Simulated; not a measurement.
# GaN (P6_3mc): Bi_Ga, q = +1, part 2 of 2

How does the lattice of GaN (P6_3mc) respond to Bi_Ga at charge +1, and which states lie at the filling edge? The model is a cell of 72 host atoms with 1 Ga taken out and 1 Bi put in.

Plane-wave PAW DFT, r2SCAN; relaxation and single points of a defect supercell at fixed charge in a uniform background.

So far: Starting point; Relaxation, r2SCAN.

**2. Relaxation, r2SCAN (continued)**

Level of this step: plane-wave PAW DFT, r2SCAN; relaxation of all atoms of a defect supercell at fixed charge in a uniform background; PAW set soft_1.

The steps of the relaxation:

| step | energy less that of the first step (eV) | largest force component (eV/Å) |
| --- | --- | --- |
| 1 | 0.0000 | 5.5825 |
| 2 | -3.5957 | 1.3346 |
| 3 | -4.1747 | 0.1515 |
| 4 | -4.1789 | 0.0213 |
| 5 | -4.1785 | 0.0534 |
| 6 | -4.1792 | 0.0162 |

Relaxation step 5 was tried and not accepted.

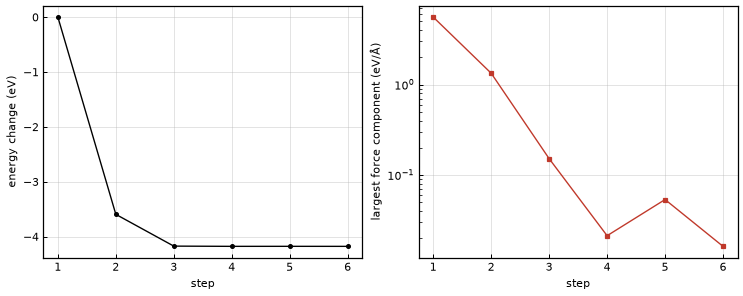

Energy and largest force along the relaxation.

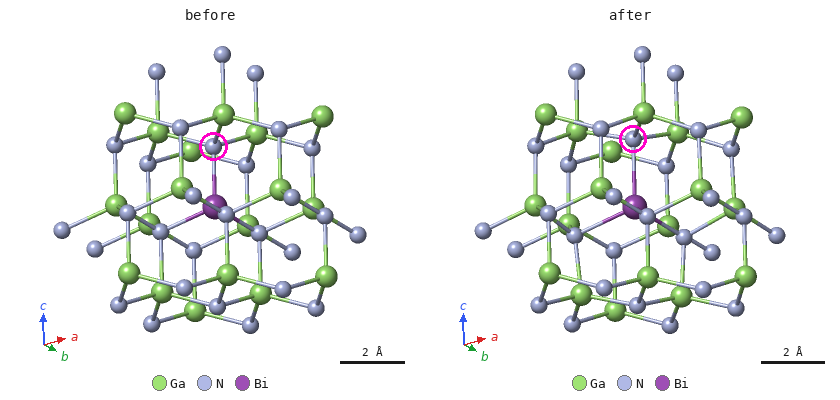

Before and after: the atoms that start within 5 Å of the centre. N40, which moves most, is ringed if it is among them.

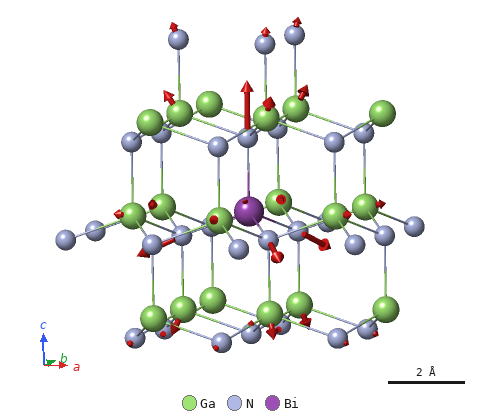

Displacements in the relaxation from the typed sites near the centre, exaggerated, the mean shift taken out; the longest in the cell stands for 0.27 Å.

The atoms that moved most (Å, from the sites as typed, ahead of the random displacement, the mean shift of all atoms taken out):

| atom | dx | dy | dz | length |
| --- | --- | --- | --- | --- |
| N40 | 0.002 | -0.001 | 0.273 | 0.273 |
| N11 | -0.188 | -0.110 | -0.096 | 0.238 |
| N43 | 0.001 | 0.215 | -0.095 | 0.235 |
| N35 | 0.166 | -0.096 | -0.091 | 0.212 |
| Ga9 | -0.034 | -0.024 | -0.089 | 0.098 |
| Ga37 | 0.050 | -0.029 | 0.078 | 0.098 |
| Ga45 | 0.004 | 0.055 | 0.080 | 0.097 |
| Ga41 | 0.004 | 0.041 | -0.088 | 0.097 |

The largest force component ends at 0.0162 eV/Å, within the tolerance of 0.02 eV/Å. The energy fell by 4.18 eV, counted from the randomly displaced start.

Neighbours of Bi34 at the end:

| atom | distance (Å) |
| --- | --- |
| N35 | 2.173 |
| N43 | 2.180 |
| N11 | 2.180 |
| N40 | 2.214 |
| N36 | 3.215 |
| Ga10 | 3.233 |
| Ga42 | 3.234 |
| Ga2 | 3.239 |
| Ga66 | 3.241 |
| Ga26 | 3.244 |
| Ga58 | 3.246 |
| Ga13 | 3.259 |
| Ga45 | 3.261 |
| Ga37 | 3.272 |
| Ga9 | 3.280 |
| Ga41 | 3.280 |

**3. Single point**

The relaxed structure is kept and the sampling changed to a 2×2×2 shifted mesh. This run also reports how far each state near the gap is spread, and the spin density at the nuclei.

The sampling is now a 2×2×2 shifted mesh.

Input file qp1_M1.point/input.yaml:

```yaml
crystal:
  checkpoint: "../qp1_M1.relax.run"
  host: checkpoint
total_charge: 1
basis:
  ecutwfc: 500
  xc_grid: 2
hamiltonian:
  xc: r2scan
  pseudopotentials: { kind: paw, paw: { folder: soft_1 } }
kpoints:
  mp_grid: { grid: [2, 2, 2], shift: [0.5, 0.5, 0.5] }
magnetization:
  spin_polarized: true
  initial_magnetization: 1
  spin_locking: { lock_magnetization: hard }
scf:
  occupations: { method: fermi_dirac, width: 0.01 }
  max_iter: 60
output:
  forces: true
  eigenvalues: true
  charged_corrections:
    epsilon: [5.83, 5.83, 6.02]
    static_epsilon: [10.1, 10.1, 11.19]
    defect_position: [0.444444, 0.555556, 0.499553]
  eigenstates: { localisation: true }
  populations: true
  efg: {}
  band_densities: [{ bands: [v1, v1] }, { bands: [c1, c1] }]
  write_density: true
  write_potential: true
  volumetric_format: npy
  elf: true
checkpoint:
  read: "../qp1_M1.relax.run"
  write: "../qp1_M1.point.run"
  compress: false
  write_wavefunctions: false
  write_every: 100000
```

On the command line:

```bash
$ dft run input.yaml --threads 8 --pin off --max-ram 15073MiB --backend cpu --events-out ev --progress --plain --runs-dir out
```

Numbers of over 12 decimals in the logs are rounded to 6 here.

Log:

```text
[...]
crystal.checkpoint: the structure is that of <dir>, a `relax` run, at its step 6: its result, under r2scan at a charge of 1 e; 72 atoms read, 0 with a starting moment; crystal.structure_sha256 for this input is
Bi: output.efg is read without spin–orbit coupling, which moves field gradients at and beside such atoms by some per cent and up to a factor of two; PAW files take it under magnetization.noncollinear and magnetization.spin_orbit
[...]
Crystal: 72 atoms, lattice volume = 818.845 Å³
Basis set: ecut = 500 eV, 20899 PW (Γ), exchange–correlation on 144×144×160 points (8 copies of the dense FFT grid, shifted against one another)
Bands: 397, of which v1, the nominal top of the filled ones, is band 325 counted from 1 (324 counted from 0)
Symmetry: 1 space group operations
[...]
k-points: 4 of 8 (time reversal used)
[...]
Stability of the state it starts from, as read at its close in the collinear treatment: not read, because the mixer in use, unlike msr1, does not test its closes by its own steps (another_mixer); its run was given moments
Starting moments: Σ|m| = 1 μB on 72 of 72 sites; this step starts from the density that it was given
[...]
SCF iter   9: F=-158979.317134 eV  HF=-158979.317134 eV  |F-HF|=3.56e-8  |Δ(HF+E_count)|=   2.21e-8  Δρ=2.23e-6 (↑2.23e-6 ↓2.21e-6)  dr2=7.60e-8  dr2_τ=5.70e-10  dr2_m=7.57e-10  M=1.000 μB ∫|m|=1.257 μB  ethr=1.54e-11  ⟨swp⟩=7.0  Hψ=17036  notcnv=0
SCF 1 converged in 9 iterations: F = -158979.317134 eV  dr2 = 7.60e-8
[...]
this state was not tested for a lower state beside it, because the mixer in use, unlike msr1, does not test its closes by its own steps (another_mixer; see scf.mixing.algorithm and scf.lower_state_search)
SCF converged after 9 iterations
Magnetization: 1.0000 μB (325.0000 up, 324.0000 down)
Absolute magnetization: 1.2504 μB (∫|ρ↑−ρ↓|, with the PAW one-centre terms)
[...]
Per-site moments (μB) at R_I (Å): [(7.649716313431869e-5, 0.799749), (-0.000111388, 0.789245), (-0.000798476, 0.800331), [... 69 left out ...]
Free energy (F): -158979.317134 eV
[...]
Internal energy: -158979.317134 eV  (E = F + TS)
E sigma→0 (E₀):  -158979.317134 eV
Fermi energy:    11.257493 (↑ 12.000700, ↓ 10.623377) eV
[...]
--- Forces (eV/Å), atoms counted from 1 ---
  atom   1  Ga    -0.01581153    -0.00173113     0.00479204
  atom   2  Ga    -0.04577235    -0.04103647    -0.00849627
  [... 8 atoms left out ...]
  atom  11  N      0.06050352     0.07668389     0.00029364
  [... 14 atoms left out ...]
  atom  26  Ga     0.01266051    -0.01717352     0.00951821
  [... 7 atoms left out ...]
  atom  34  Bi    -0.01236818     0.01297788    -0.00047675
  atom  35  N      0.01239716    -0.00784262     0.01485800
  atom  36  N     -0.01140637     0.00581692     0.00231902
  [... 3 atoms left out ...]
  atom  40  N      0.00932855    -0.00199178    -0.00578730
  [... 2 atoms left out ...]
  atom  43  N     -0.03505740    -0.08550474     0.00333999
  [... 14 atoms left out ...]
  atom  58  Ga     0.01887956    -0.00451746     0.00829553
  [... 7 atoms left out ...]
  atom  66  Ga     0.01062944     0.05555281    -0.00931767
  [... 6 atoms left out ...]
  max |Σ_I F_I| component: 1.71e-2 eV/Å
--- PAW observables at the nuclei: V_zz in 10²¹ V/m², potentials from the cell's mean, atoms counted from 1 ---
  [... 2 lines on atoms farther from the defect left out ...]
  atom   2  Ga V_zz =    -2.537319   η = 0.6481   by run symmetry: allowed
            electrostatic potential = -4135.620119 V   contact ρ = 191344.846479 e/Å³   contact ρ_s (e/Å³): all electrons -0.114239, valence -0.111980
  [... 16 lines on atoms farther from the defect left out ...]
  atom  11  N  V_zz =    +1.782581   η = 0.0242   by run symmetry: allowed
[...]
atom  26  Ga V_zz =    -2.526567   η = 0.7068   by run symmetry: allowed
[...]
atom  34  Bi V_zz =    +4.560072   η = 0.1797   by run symmetry: allowed
[...]
atom  35  N  V_zz =    +1.837481   η = 0.0149   by run symmetry: allowed
[...]
atom  36  N  V_zz =    -0.167651   η = 0.0481   by run symmetry: allowed
[...]
atom  40  N  V_zz =    +1.540994   η = 0.0034   by run symmetry: allowed
[...]
atom  43  N  V_zz =    +1.788185   η = 0.0236   by run symmetry: allowed
[...]
atom  58  Ga V_zz =    -2.534105   η = 0.7149   by run symmetry: allowed
[...]
atom  66  Ga V_zz =    -2.537495   η = 0.6541   by run symmetry: allowed
[...]
F Makov-Payne    = n/a  (the rows are of the electrons' constant alone; dft place-levels tells what screens the charge)
[...]
--- Band table (eV; the first three rows and the last of 8) ---
[...]
[... further k-points left out ...]
--- Löwdin populations: 72 sites ---
  site symbol       q [e]    m [muB]
     0     Ga     12.1365     0.0001
     1     Ga     12.1615    -0.0023
  [... 8 atoms left out ...]
    10      N      5.8101     0.2123
  [... 14 atoms left out ...]
    25     Ga     12.1608    -0.0025
  [... 7 atoms left out ...]
    33     Bi     13.4660     0.0775
    34      N      5.8123     0.1964
    35      N      5.8199    -0.0032
  [... 3 atoms left out ...]
    39      N      5.8110     0.2501
  [... 2 atoms left out ...]
    42      N      5.8103     0.2105
  [... 14 atoms left out ...]
    57     Ga     12.1607    -0.0024
  [... 7 atoms left out ...]
    65     Ga     12.1614    -0.0023
  [... 6 atoms left out ...]
  spilling = 0.001813 (of n_electrons = 649.000000)
--- Band densities, each state counted as filled ---
  window                                       electrons  max residual (eV)  cut levels
  bands: [v1, v1]                    1.000000 + 1.000000             3.3e-4           0
  bands: [c1, c1]                    1.000000 + 1.000000             2.4e-4           0
```

It took 3.3 min on 8 threads of Arm Neoverse V2, shared host; peak memory 9.9 GiB.

In the SCF lines HF is the Harris–Foulkes energy and dr2 the Hartree energy of the density residual, in eV; the loop may stop once dr2 is under the threshold and the program's other checks hold. Hψ counts applications of the Hamiltonian.

Under r2SCAN at a 2×2×2 shifted mesh the largest force component on this structure is 0.09 eV/Å.

States next to the filling edge at the first k-point, on the run's own zero (eigenstates.tsv). The participation number counts the atoms that a state is spread over, of 72; bands count from 0.

| spin | band | energy (eV) | occupation | participation | largest share on | share |
| --- | --- | --- | --- | --- | --- | --- |
| down | 318 | 9.104 | 1.00 | 38.7 | N68 | 0.05 |
| down | 319 | 9.114 | 1.00 | 42.6 | N56 | 0.04 |
| down | 320 | 9.174 | 1.00 | 46.1 | N60 | 0.04 |
| down | 321 | 9.187 | 1.00 | 45.4 | N23 | 0.04 |
| down | 322 | 9.405 | 1.00 | 47.3 | N24 | 0.03 |
| down | 323 | 9.455 | 1.00 | 46.4 | N71 | 0.03 |
| down | 324 | 11.762 | 0.00 | 7.5 | N40 | 0.18 |
| down | 325 | 13.641 | 0.00 | 63.5 | Bi34 | 0.04 |
| down | 326 | 14.136 | 0.00 | 25.0 | Bi34 | 0.14 |
| down | 327 | 14.191 | 0.00 | 25.9 | Bi34 | 0.14 |
| down | 328 | 14.483 | 0.00 | 49.6 | Bi34 | 0.07 |
| up | 319 | 9.101 | 1.00 | 41.4 | N44 | 0.05 |
| up | 320 | 9.147 | 1.00 | 46.1 | N15 | 0.04 |
| up | 321 | 9.169 | 1.00 | 40.5 | N31 | 0.04 |
| up | 322 | 9.384 | 1.00 | 45.8 | N24 | 0.03 |
| up | 323 | 9.435 | 1.00 | 44.4 | N71 | 0.04 |
| up | 324 | 10.912 | 1.00 | 7.3 | N40 | 0.18 |
| up | 325 | 13.581 | 0.00 | 51.3 | Bi34 | 0.07 |
| up | 326 | 13.970 | 0.00 | 16.3 | Bi34 | 0.20 |
| up | 327 | 14.031 | 0.00 | 20.0 | Bi34 | 0.17 |
| up | 328 | 14.381 | 0.00 | 26.6 | Bi34 | 0.14 |
| up | 329 | 14.559 | 0.00 | 58.8 | Bi34 | 0.05 |

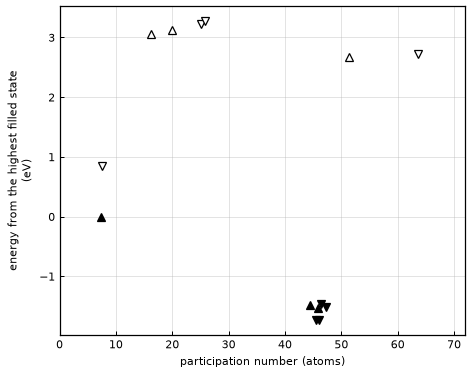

States next to the filling edge at the first k-point: energy against spread. Filled marks are occupied, open marks empty; triangles up and down are the spins.

Under r2SCAN at the first k-point of a 2×2×2 shifted mesh, the highest filled state is spin up, spread over 7 of 72 atoms, and the lowest empty one, 0.85 eV above it, is spin down, spread over 8 of 72 atoms.

Valence electrons by atom (Löwdin), nearest atoms first, with the excess over far atoms of the same element, which can also hold differences between inequivalent host sites (the log counts sites from 0):

| atom | distance from the centre (Å) | electrons | excess |
| --- | --- | --- | --- |
| Bi34 | 0.03 | 13.466 | - |
| N35 | 2.15 | 5.812 | -0.002 |
| N43 | 2.18 | 5.810 | -0.004 |
| N11 | 2.19 | 5.810 | -0.004 |
| N40 | 2.23 | 5.811 | -0.003 |
| N36 | 3.20 | 5.820 | 0.006 |
| Ga58 | 3.23 | 12.161 | 0.024 |
| Ga26 | 3.23 | 12.161 | 0.024 |

The largest moments in the atoms' spheres: N40 0.20, N11 0.17, N43 0.17, N35 0.16, Bi34 0.07, N59 0.01 μB.

Isotropic hyperfine couplings from the contact spin densities (Fermi contact term with core polarisation, no dipolar part), the largest:

| atom | isotope | distance from the centre (Å) | contact spin density (e/Å³) | A (MHz) |
| --- | --- | --- | --- | --- |
| Bi34 | 209Bi | 0.03 | 175 | 18955.0 |
| N40 | 14N | 2.23 | 0.986 | 47.2 |
| N11 | 14N | 2.19 | 0.842 | 40.3 |
| N43 | 14N | 2.18 | 0.838 | 40.1 |
| N35 | 14N | 2.15 | 0.808 | 38.7 |
| Ga37 | 69Ga | 3.28 | -0.185 | -29.5 |
| Ga13 | 69Ga | 3.28 | -0.185 | -29.5 |
| Ga45 | 69Ga | 3.28 | -0.185 | -29.5 |
| Ga10 | 69Ga | 3.25 | -0.141 | -22.5 |
| Ga42 | 69Ga | 3.25 | -0.140 | -22.3 |

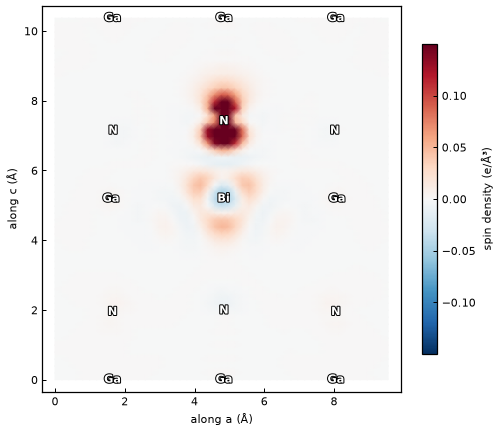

Spin density in the ac plane at fractional y = 0.556, through the centre, with atoms of Ga and N and Bi within 0.45 Å of it.

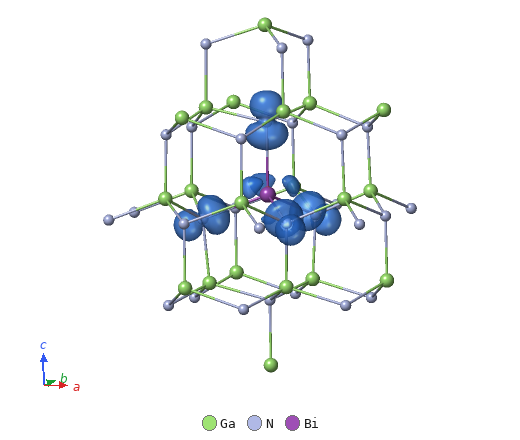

Surfaces of spin density = ±0.044 e/Å³, which hold about 50 % of the integral of its size. The two colours are the two signs. Atoms within 5.5 Å of the centre are drawn.

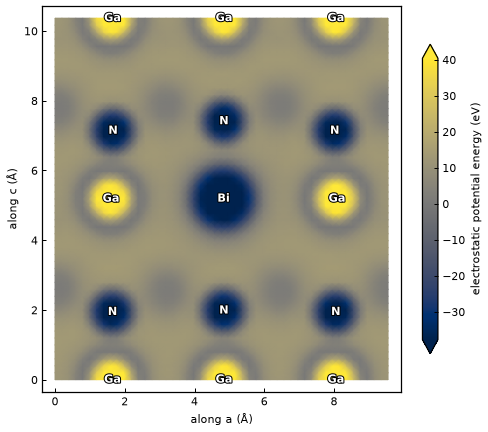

Electrostatic potential energy in the ac plane at fractional y = 0.556, through the centre, with atoms of Ga and N and Bi within 0.45 Å of it. With pseudopotentials it is smooth inside the atoms' cores, unlike the true potential.

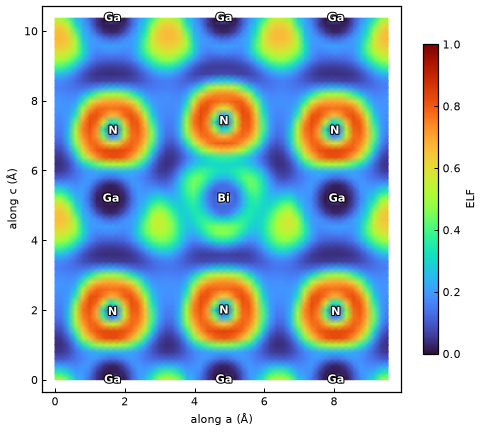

ELF in the ac plane at fractional y = 0.556, through the centre, with atoms of Ga and N and Bi within 0.45 Å of it. It is the smooth field of the valence electrons, not physical close to the nuclei.

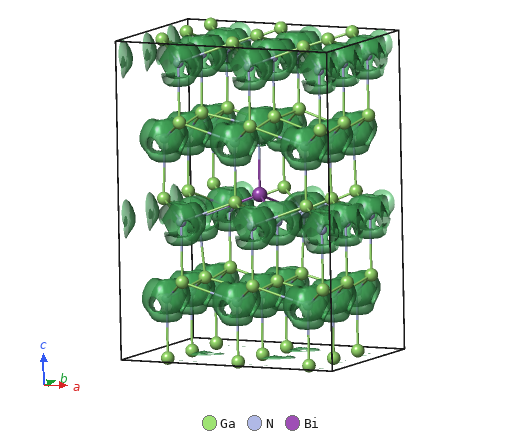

Surface of ELF = 0.79.

From the caveats of place-levels on the r2SCAN run of this state at a 2×2×2 shifted mesh, each cut to its opening words:

- charge +1 (1 μB): its displacements don't fall off away from the defect: farther atoms stand 0.017 Å off the host's places
- charge +1 (1 μB): flagged: stability check not made

**4. Outcome**

* charge: +1
* total moment: 1.00 μB, locked in the input
* energy gained in the first finished relaxation of this state as set up: 4.18 eV, from the randomly displaced start
* largest displacement from the ideal sites: 0.27 Å
* neighbours of Bi34: N 2.17, N 2.18, N 2.18, N 2.21, N 3.22, Ga 3.23, Ga 3.23, Ga 3.24, Ga 3.24, Ga 3.24, Ga 3.25, Ga 3.26, Ga 3.26, Ga 3.27 Å
* correction by place-levels, image charge and alignment (r2SCAN): 0.49 eV
* move of Bi34 off its site: 0.02 Å
* highest filled state at the first k-point: spin up, spread over 7 of 72 atoms
* lowest empty state at the first k-point: 0.85 eV above it, spin down, spread over 8 of 72 atoms
* largest moment in an atom's sphere: 0.20 μB on N40
* largest contact hyperfine coupling: 18955 MHz (209Bi, Bi34)

In words: At charge +1 the cell relaxes by 4.18 eV from its start (a figure that depends in part on that start) in its first finished relaxation; after the last one (r2SCAN) atoms stand up to 0.27 Å from the ideal sites; at the first k-point the highest filled state is spread over 7 of 72 atoms and the lowest empty one lies 0.85 eV above it. place-levels (r2SCAN) holds charge +1 at 1 μB, and puts (+1/0) at 1.50 eV above the valence top, with a gap of 2.35 eV. The energy fell by 4.179 eV from the randomly displaced start; against the sites as typed, N40 ends farthest off, by 0.27 Å, once the mean shift is taken out. Against a neutral run at the same places, place-levels reads the difference in charge as narrow (1.10 Å where it is widest against the cell, wide from 1.43 Å); the carrier so read can be that of either run. Keep in mind: r2SCAN makes the gap too small and tends to spread out bound carriers; spin–orbit coupling, which can matter with heavy atoms, is left out.

[Logs are printed without paths, hosts, clocks, repeated set-up lines and the standing remarks that a program may print on its own settings, such as how far it seeks lower states.]

[Hosts, paths, dates, database ids (printed as entryN), source tags and the programs' standing remarks are cut or masked in the printed files.]

[A defect's name tells the site on which it was built; relaxed atoms can leave that site.]

[For some hosts the program warned that the k-mesh of the response run may be too coarse for force constants and the static dielectric constant; such warnings are not shown here.]
